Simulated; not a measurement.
# MgF2 (P4_2/mnm): N_F, q = +1, part 2 of 2

Aim: the structure, spin and electronic states of N_F in MgF2 (P4_2/mnm) with charge +1. The model is a cell of 72 host atoms with 1 F taken out and 1 N put in.

Plane-wave PAW DFT, PBEsol; relaxation and single points of a defect supercell at fixed charge in a uniform background.

So far: The starting structure; Geometry, PBEsol.

## Step 2: Geometry, PBEsol (continued)

Level of this step: plane-wave PAW DFT, PBEsol; relaxation of all atoms of a defect supercell at fixed charge in a uniform background; PAW set soft_1.

Relaxation path:

| step | energy less that of the first step (eV) | largest force component (eV/Å) |
| --- | --- | --- |
| 1 | 0.0000 | 2.1477 |
| 2 | -0.7730 | 1.5479 |
| 3 | -1.6852 | 0.4859 |
| 4 | -1.7337 | 0.3177 |
| 5 | -1.7766 | 0.1878 |
| 6 | -1.7933 | 0.0679 |
| 7 | -1.7979 | 0.0431 |
| 8 | -1.8056 | 0.0494 |
| 9 | -1.8079 | 0.0505 |
| 10 | -1.8126 | 0.0562 |
| 11 | -1.8138 | 0.0188 |
| 12 | -1.8138 | 0.0189 |

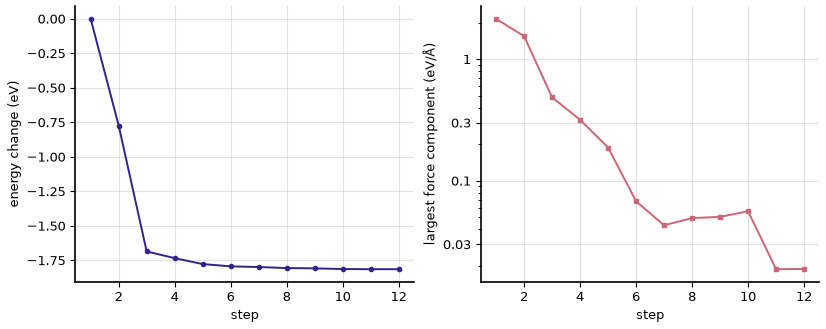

Energy and largest force along the relaxation.

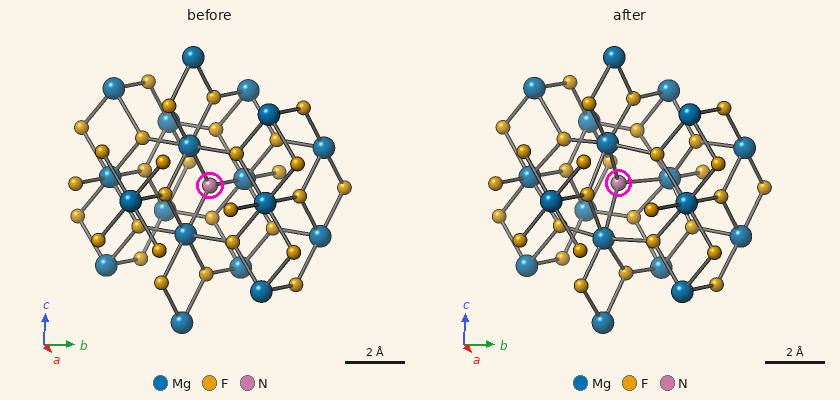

Before and after: the atoms that start within 5 Å of the centre. N28, which moves most, is ringed if it is among them.

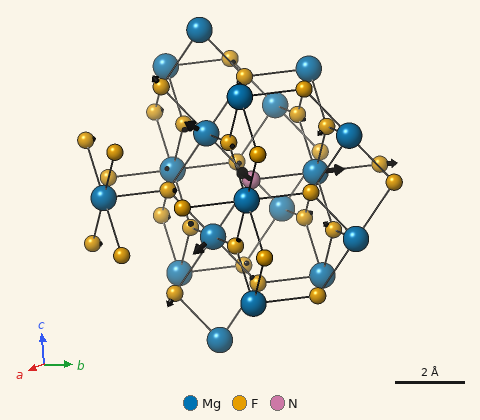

Displacements in the relaxation from the typed sites near the centre, exaggerated, the mean shift taken out; the longest in the cell stands for 0.56 Å.

The atoms that moved most (Å, from the sites as typed, ahead of the random displacement, the mean shift of all atoms taken out):

| atom | dx | dy | dz | length |
| --- | --- | --- | --- | --- |
| N28 | -0.438 | -0.344 | 0.010 | 0.557 |
| Mg25 | -0.175 | 0.190 | -0.001 | 0.259 |
| Mg68 | 0.157 | -0.110 | 0.117 | 0.225 |
| Mg62 | 0.156 | -0.110 | -0.117 | 0.224 |
| F30 | -0.070 | 0.121 | -0.001 | 0.140 |
| F54 | 0.056 | -0.034 | 0.090 | 0.111 |
| F42 | 0.055 | -0.035 | -0.089 | 0.111 |
| F27 | 0.028 | -0.051 | 0.050 | 0.077 |

The largest force component ends at 0.0189 eV/Å, within the tolerance of 0.02 eV/Å. The energy fell by 1.81 eV, counted from the randomly displaced start.

Neighbours of N28 at the end:

| atom | distance (Å) |
| --- | --- |
| Mg25 | 2.254 |
| Mg68 | 2.328 |
| Mg62 | 2.341 |
| F15 | 2.455 |
| F9 | 2.466 |
| F35 | 2.561 |
| F29 | 2.580 |
| F48 | 2.681 |

## Step 3: Single point

The relaxed structure is kept and the sampling changed to a 2×2×2 shifted mesh. This run also reports how far each state near the gap is spread, and the spin density at the nuclei.

The sampling is now a 2×2×2 shifted mesh.

The input, qp1_M1.point/input.yaml:

```yaml
crystal:
  checkpoint: "../qp1_M1.relax_smeared.run"
  host: checkpoint
total_charge: 1
basis:
  ecutwfc: 420
  xc_grid: 2
hamiltonian:
  xc: pbesol
  pseudopotentials: { kind: paw, paw: { folder: soft_1 }, xc_functional: pbe }
kpoints:
  mp_grid: { grid: [2, 2, 2], shift: [0.5, 0.5, 0.5] }
magnetization:
  spin_polarized: true
  initial_magnetization: 1
  spin_locking: { lock_magnetization: hard }
scf:
  occupations: { method: fermi_dirac, width: 0.01 }
  max_iter: 60
output:
  forces: true
  eigenvalues: true
  charged_corrections:
    epsilon: [2.03, 2.03, 2.06]
    static_epsilon: [5.73, 5.73, 4.84]
    defect_position: [0.401731, 0.598269, 0.5]
  eigenstates: { localisation: true }
  populations: true
  efg: {}
checkpoint:
  read: "../qp1_M1.relax_smeared.run"
  write: "../qp1_M1.point.run"
  compress: false
  write_wavefunctions: false
  write_every: 100000
```

Started as:

```bash
> dft run input.yaml --threads 4 --pin off --max-ram 15073MiB --backend cpu --events-out ev --progress --plain --runs-dir out
```

Numbers of over 12 decimals in the logs are rounded to 6 here.

Output:

```text
[...]
crystal.checkpoint: the structure is that of <dir>, a `relax` run, at its step 12: its result, under pbesol at a charge of 1 e; 72 atoms read, 0 with a starting moment; crystal.structure_sha256 for this input is
[...]
Crystal: 72 atoms, lattice volume = 791.292 Å³
Basis set: ecut = 420 eV, 15483 PW (Γ), exchange–correlation on 128×128×128 points (8 copies of the dense FFT grid, shifted against one another)
Bands: 359, of which v1, the nominal top of the filled ones, is band 287 counted from 1 (286 counted from 0)
Symmetry: 1 space group operations
[...]
k-points: 4 of 8 (time reversal used)
[...]
Stability of the state it starts from, as read at its close in the collinear treatment: not read negative (Ritz values of 1 − χ₀K, real part plus size of imaginary part, from 0.035 to 0.45, by its mixing steps under no symmetry); [...]
Starting moments: Σ|m| = 1 μB on 72 of 72 sites; this step starts from the density that it was given
[...]
SCF iter  12: F=-84006.251681 eV  HF=-84006.251681 eV  |F-HF|=2.63e-9  |Δ(HF+E_count)|=   1.52e-8  Δρ=9.00e-7 (↑9.00e-7 ↓8.09e-7)  dr2=1.16e-9  dr2_m=4.82e-9  M=1.000 μB ∫|m|=1.867 μB  ethr=1.00e-12  ⟨swp⟩=3.0  Hψ=6344  notcnv=0
SCF 1 converged in 12 iterations: F = -84006.251681 eV  dr2 = 1.16e-9
[...]
SCF converged after 12 iterations
[...]
Magnetization: 1.0000 μB (287.0000 up, 286.0000 down)
Absolute magnetization: 1.8845 μB (∫|ρ↑−ρ↓|, with the PAW one-centre terms)
[...]
Per-site moments (μB) at R_I (Å): [(-0.000131114, 0.818921), (-6.079792992674533e-6, 0.819225), (-0.000164308, 0.819490), [... 69 left out ...]
Free energy (F): -84006.251681 eV
[...]
Internal energy: -84006.251681 eV  (E = F + TS)
E sigma→0 (E₀):  -84006.251681 eV
Fermi energy:    3.043170 (↑ 2.861326, ↓ 3.459798) eV
[...]
--- Forces (eV/Å), atoms counted from 1 ---
  atom   1  Mg     0.00143829    -0.00271375    -0.00122028
  atom   2  Mg     0.00512442     0.00191480     0.00028801
  [... 6 atoms left out ...]
  atom   9  F     -0.00903909    -0.01431470    -0.00295133
  [... 5 atoms left out ...]
  atom  15  F     -0.00504414    -0.01417669     0.00238654
  [... 9 atoms left out ...]
  atom  25  Mg     0.01636443     0.00950147     0.00733790
  [... 1 atom left out ...]
  atom  27  F      0.00142885     0.00232757     0.00261496
  atom  28  N     -0.01570261     0.01884238    -0.00897826
  [... 4 atoms left out ...]
  atom  33  F      0.00538648    -0.00645895    -0.00064364
  [... 14 atoms left out ...]
  atom  48  F      0.00207017    -0.00623010     0.00155372
  [... 13 atoms left out ...]
  atom  62  Mg     0.00586806     0.00737877     0.00238004
  [... 2 atoms left out ...]
  atom  65  F      0.00626324     0.00263554    -0.00257516
  [... 2 atoms left out ...]
  atom  68  Mg     0.00842457     0.00583473     0.00467590
  [... 4 atoms left out ...]
  max |Σ_I F_I| component: 1.79e-5 eV/Å
--- PAW observables at the nuclei: V_zz in 10²¹ V/m², potentials from the cell's mean, atoms counted from 1 ---
  [... 16 lines on atoms farther from the defect left out ...]
  atom   9  F  V_zz =    -5.425802   η = 0.6163   by run symmetry: allowed
            electrostatic potential = -735.118283 V   contact ρ = 3115.545296 e/Å³   contact ρ_s (e/Å³): all electrons +0.006183, valence -0.003255
  [... 10 lines on atoms farther from the defect left out ...]
  atom  15  F  V_zz =    -5.441829   η = 0.6363   by run symmetry: allowed
[...]
atom  25  Mg V_zz =    -0.618035   η = 0.4193   by run symmetry: allowed
[...]
atom  27  F  V_zz =    -4.248285   η = 0.4141   by run symmetry: allowed
[...]
atom  28  N  V_zz =    -4.201193   η = 0.9705   by run symmetry: allowed
[...]
atom  33  F  V_zz =    -4.248757   η = 0.4140   by run symmetry: allowed
[...]
atom  48  F  V_zz =    -6.143697   η = 0.3111   by run symmetry: allowed
[...]
atom  62  Mg V_zz =    +1.291352   η = 0.0190   by run symmetry: allowed
[...]
atom  65  F  V_zz =    -5.144008   η = 0.4630   by run symmetry: allowed
[...]
atom  68  Mg V_zz =    +1.262494   η = 0.0328   by run symmetry: allowed
[...]
F Makov-Payne    = n/a  (the rows are of the electrons' constant alone; dft place-levels tells what screens the charge)
[...]
--- Band table (eV; the first three rows and the last of 8) ---
[...]
[... further k-points left out ...]
--- Löwdin populations: 72 sites ---
  site symbol       q [e]    m [muB]
     0     Mg      8.3420    -0.0001
     1     Mg      8.3415    -0.0000
  [... 6 atoms left out ...]
     8      F      7.7162    -0.0066
  [... 5 atoms left out ...]
    14      F      7.7134    -0.0137
  [... 9 atoms left out ...]
    24     Mg      8.3524    -0.0069
  [... 1 atom left out ...]
    26      F      7.7622    -0.0073
    27      N      5.2358     0.9854
  [... 4 atoms left out ...]
    32      F      7.7619    -0.0068
  [... 14 atoms left out ...]
    47      F      7.7534    -0.0088
  [... 13 atoms left out ...]
    61     Mg      8.3480     0.0027
  [... 2 atoms left out ...]
    64      F      7.7703     0.0062
  [... 2 atoms left out ...]
    67     Mg      8.3483     0.0025
  [... 4 atoms left out ...]
  spilling = 0.004222 (of n_electrons = 573.000000)
```

The job ended after 5.6 min (4 threads of Arm Neoverse V1, shared host; peak memory 5.4 GiB).

In the SCF lines HF is the Harris–Foulkes energy and dr2 the Hartree energy of the density residual, in eV; the loop may stop once dr2 is under the threshold and the program's other checks hold. Hψ counts applications of the Hamiltonian.

Under PBEsol at a 2×2×2 shifted mesh the largest force component on this structure is 0.02 eV/Å.

States next to the filling edge at the first k-point, on the run's own zero (eigenstates.tsv). The participation number counts the atoms that a state is spread over, of 72; bands count from 0.

| spin | band | energy (eV) | occupation | participation | largest share on | share |
| --- | --- | --- | --- | --- | --- | --- |
| down | 280 | 1.893 | 1.00 | 25.0 | F39 | 0.09 |
| down | 281 | 1.957 | 1.00 | 26.4 | F72 | 0.07 |
| down | 282 | 1.962 | 1.00 | 24.9 | F18 | 0.09 |
| down | 283 | 1.985 | 1.00 | 21.0 | F39 | 0.10 |
| down | 284 | 2.161 | 1.00 | 35.6 | F57 | 0.05 |
| down | 285 | 2.599 | 1.00 | 2.7 | N28 | 0.59 |
| down | 286 | 4.322 | 0.00 | 1.6 | N28 | 0.78 |
| down | 287 | 4.489 | 0.00 | 1.5 | N28 | 0.81 |
| down | 288 | 9.776 | 0.00 | 70.7 | F65 | 0.02 |
| down | 289 | 10.932 | 0.00 | 59.2 | F48 | 0.03 |
| down | 290 | 11.015 | 0.00 | 55.2 | F22 | 0.03 |
| up | 281 | 1.952 | 1.00 | 24.7 | F63 | 0.09 |
| up | 282 | 1.958 | 1.00 | 21.9 | F72 | 0.09 |
| up | 283 | 1.984 | 1.00 | 21.6 | F41 | 0.10 |
| up | 284 | 2.128 | 1.00 | 21.5 | N28 | 0.16 |
| up | 285 | 2.198 | 1.00 | 3.4 | N28 | 0.51 |
| up | 286 | 2.240 | 1.00 | 5.8 | N28 | 0.38 |
| up | 287 | 3.489 | 0.00 | 1.9 | N28 | 0.72 |
| up | 288 | 9.756 | 0.00 | 70.6 | F71 | 0.02 |
| up | 289 | 10.929 | 0.00 | 58.9 | F48 | 0.03 |
| up | 290 | 10.992 | 0.00 | 55.9 | F22 | 0.03 |
| up | 291 | 11.098 | 0.00 | 58.1 | F72 | 0.03 |

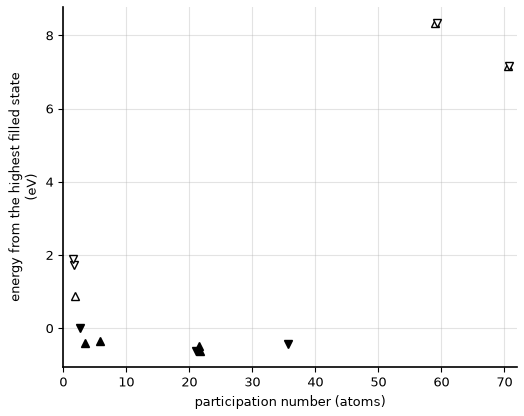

States next to the filling edge at the first k-point: energy against spread. Filled marks are occupied, open marks empty; triangles up and down are the spins.

Under PBEsol at the first k-point of a 2×2×2 shifted mesh, the highest filled state is spin down, spread over 3 of 72 atoms, and the lowest empty one, 0.89 eV above it, is spin up, spread over 2 of 72 atoms.

Valence electrons by atom (Löwdin), nearest atoms first, with the excess over far atoms of the same element, which can also hold differences between inequivalent host sites (the log counts sites from 0):

| atom | distance from the centre (Å) | electrons | excess |
| --- | --- | --- | --- |
| N28 | 0.56 | 5.236 | - |
| Mg62 | 2.21 | 8.348 | 0.006 |
| Mg68 | 2.21 | 8.348 | 0.007 |
| Mg25 | 2.25 | 8.352 | 0.011 |
| F48 | 2.54 | 7.753 | -0.021 |
| F27 | 2.75 | 7.762 | -0.012 |
| F33 | 2.75 | 7.762 | -0.012 |
| F15 | 2.78 | 7.713 | -0.061 |

The largest moments in the atoms' spheres: N28 0.80, F12 0.02, F15 -0.01, F35 0.01, F48 -0.01, F34 0.01 μB.

Contact couplings A = (2/3) μ0 ge μB gN μN ρs / (2S h), for each element's most abundant magnetic isotope:

| atom | isotope | distance from the centre (Å) | contact spin density (e/Å³) | A (MHz) |
| --- | --- | --- | --- | --- |
| F12 | 19F | 3.32 | 0.0529 | 33.0 |
| F35 | 19F | 2.82 | 0.0434 | 27.0 |
| F29 | 19F | 2.83 | 0.0315 | 19.6 |
| N28 | 14N | 0.56 | 0.377 | 18.1 |
| F34 | 19F | 3.02 | 0.0250 | 15.6 |
| F22 | 19F | 3.02 | 0.0234 | 14.6 |
| F71 | 19F | 2.78 | 0.0223 | 13.9 |
| F65 | 19F | 2.78 | 0.0219 | 13.6 |
| F48 | 19F | 2.54 | -0.0213 | -13.3 |
| F15 | 19F | 2.78 | -0.0184 | -11.5 |

From the caveats of place-levels on the PBEsol run of this state at a 2×2×2 shifted mesh, each cut to its opening words:

- charge +1 (1 μB): its displacements don't fall off away from the defect: farther atoms stand 0.043 Å off the host's places

## Step 4: Outcome

- charge: +1
- total moment: 1.00 μB, locked in the input
- energy over the lowest state of this charge, uncorrected: 0.99 eV
- energy gained in the first finished relaxation of this state as set up: 1.81 eV, from the randomly displaced start
- largest displacement from the ideal sites: 0.56 Å
- neighbours of N28: Mg 2.25, Mg 2.33, Mg 2.34, F 2.45, F 2.47, F 2.56, F 2.58 Å
- correction by place-levels, image charge and alignment (PBEsol): 0.39 eV
- move of N28 off its site: 0.56 Å
- highest filled state at the first k-point: spin down, spread over 3 of 72 atoms
- lowest empty state at the first k-point: 0.89 eV above it, spin up, spread over 2 of 72 atoms
- largest moment in an atom's sphere: 0.80 μB on N28
- largest contact hyperfine coupling: 33 MHz (19F, F12)

**Reading.** At charge +1 the cell relaxes by 1.81 eV from its start (a figure that depends in part on that start) in its first finished relaxation; after the last one (PBEsol) atoms stand up to 0.56 Å from the ideal sites; at the first k-point the highest filled state is spread over 3 of 72 atoms and the lowest empty one lies 0.89 eV above it. place-levels (PBEsol) holds charge +1 at 3 μB (lowest) and 1 μB (0.98 eV over the lowest), and puts (+1/0) at 1.69 eV above the valence top, with a gap of 6.89 eV. Another run of this charge, with another spin or start, lies 0.99 eV lower under PBEsol at a 2×2×2 shifted mesh, so this is not the ground state. The energy fell by 1.814 eV from the randomly displaced start; against the sites as typed, N28 ends farthest off, by 0.56 Å, once the mean shift is taken out. Fixed occupations did not converge here, and a width of 0.01 eV did. Keep in mind: PBEsol makes the gap too small and tends to spread out bound carriers.

[Logs are printed without paths, hosts, clocks, repeated set-up lines and the standing remarks that a program may print on its own settings, such as how far it seeks lower states.]

[Hosts, paths, dates, database ids (printed as entryN), source tags and the programs' standing remarks are cut or masked in the printed files.]

[A defect's name tells the site on which it was built; relaxed atoms can leave that site.]

[For some hosts the program warned that the k-mesh of the response run may be too coarse for force constants and the static dielectric constant; such warnings are not shown here.]
